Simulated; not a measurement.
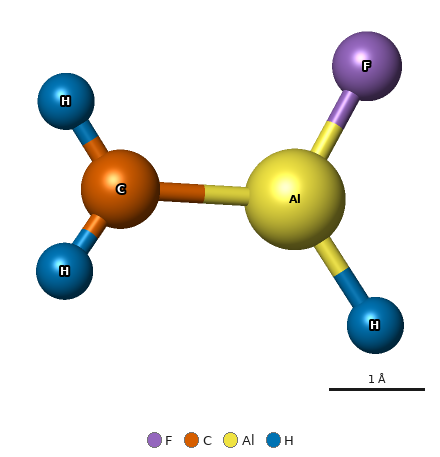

The structure (ball-and-stick view, seen at a tilt). Sticks mark near contacts. Bond lengths as drawn: Al–C 1.91 Å, Al–F 1.65 Å, Al–H 1.58 Å and C–H 1.09 Å.

Single-point calculation of CH3AlF

CH3AlF, multiplicity 2, computed with UKS wB97M-V/def2-TZVPP.

The geometry comes from this level: PBE0-D4/def2-TZVP.

## Input
```yaml
crystal:
  periodic: [false, false, false]
  atoms:
    - {symbol: F, position_ang: [-1.357554, 0.576060, 1.476792]}
    - {symbol: C, position_ang: [0.068701, -1.611887, -0.109378]}
    - {symbol: Al, position_ang: [-0.256851, 0.229362, 0.294016]}
    - {symbol: H, position_ang: [0.773944, -1.944837, -0.868905]}
    - {symbol: H, position_ang: [0.445590, 1.447468, -0.415974]}
    - {symbol: H, position_ang: [-0.424322, -2.443007, 0.390837]}
basis:
  gaussian: {orbitals: def2-TZVPP}
magnetization: {spin_polarized: true, initial_magnetization: 1}
hamiltonian: {xc: {name: wB97M-V}}
```

Run on 2 threads of Intel Xeon, 15 GiB of memory available, shared host.

Launch command:
```bash
dft run in.yaml --threads 2 --pin off --events-out ev --progress --plain --max-ram 4352MiB
```

## Log
```
Functional definition: wB97M-V
  name "wB97M-V"
  cite "Mardirossian & Head-Gordon, J. Chem. Phys. 144, 214110 (2016) doi:10.1063/1.4952647"
  cite "Becke, J. Chem. Phys. 107, 8554 (1997) doi:10.1063/1.475007"
  cite "Vydrov & Van Voorhis, J. Chem. Phys. 133, 244103 (2010) doi:10.1063/1.3521275"
  # Of w^i u^j: cxij and so on, Table III.
  parameter omega = 0.3/bohr
  parameter cx = 0.15
  parameter cx01 = 1.007
  parameter cx10 = 0.259
  parameter css00 = 0.443
  parameter css04 = -1.437
  parameter css10 = -4.535
  parameter css20 = -3.390
  parameter css43 = 4.278
  parameter cos00 = 1.000
  parameter cos10 = 1.358
  parameter cos20 = 2.924
  parameter cos21 = -8.812
  parameter cos60 = -1.390
  parameter cos61 = 9.142
  parameter b = 6.0
  parameter c = 0.01
  gx(w, u) = 1 - cx + cx01*u + cx10*w
  gss(w, u) = css00 + css04*u^4 + css10*w + css20*w^2 + css43*w^4*u^3
  gos(w, u) = cos00 + cos10*w + (cos20 + cos21*u)*w^2 + (cos60 + cos61*u)*w^6
  exchange = spin_sum(e_x_unif_sr(omega)*gx(b97_w, b97_u_x)) + cx*exact_x_sr(omega) + exact_x_lr(omega)
  correlation = spin_sum(e_c_pw_mod_same_spin*gss(b97_w, b97_u_same))
      + integral(e_c_pw_mod_opposite_spin*gos(b97_w_opposite, b97_u_opposite)) + vv10(b, c)
785 factors; their error is unknown
192 factors; integrals over basis functions are off by at most 1.0e-5 eV
mean field evaluation 1: about -10396.6505 eV, gradient 3.1e1 eV
mean field evaluation 2: about -10396.8974 eV, gradient 3.4e1 eV
mean field evaluation 4: about -10400.1137 eV, gradient 1.0e0 eV
mean field evaluation 8: about -10400.1293 eV, gradient 1.9e-1 eV
mean field evaluation 16: about -10400.1294 eV, gradient 4.8e-5 eV
mean field -10400.12942805 eV, -382.1977070201 hartree, gradient 4.8e-5 eV, S^2 0.752654; 0 other end points of the search recorded, 0 dependent functions left out
reference -10400.12947442 eV, -382.1977087239 hartree; 16, 15 occupied and 130, 131 virtual orbitals, 785 factors
Total energy: -10400.12947442 eV, -382.1977087239 hartree
```

## Results in brief

```csv
quantity,value
outcome,converged
total energy,−10400.1295 eV
⟨S²⟩,0.753
SCF solution under orbital rotations,stable
wall time,4.9 s (CPU time 9.3 s)
peak memory,0.42 GiB
```
